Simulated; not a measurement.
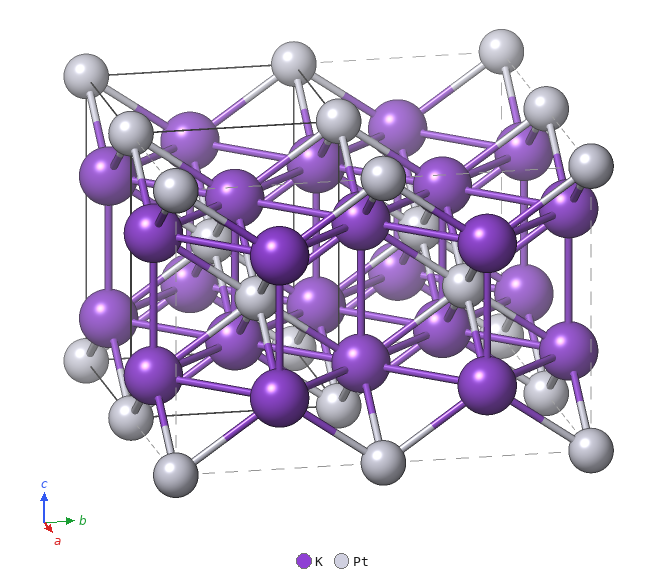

Crystal structure, ball-and-stick style, seen slightly off an axis. Shown are 2×2×1 repeats of the conventional unit cell, one of them outlined in solid lines.

Caption:

- This is K$_{2}$Pt.
- It is body-centred tetragonal, space group I4/mmm (No. 139).
- Atoms per cell: 6 (4 K, 2 Pt).
- Neighbours within bonding distance: K 10 and Pt 8.

Its origin is a structure listed in the Materials Project. The cell was then strained or its atoms displaced on purpose. The program was used for an electronic-structure calculation on it.

Run time: the LDA single point behind this (3 atoms in its input) needed 4 s on one thread (processor not recorded). The program was a development build.
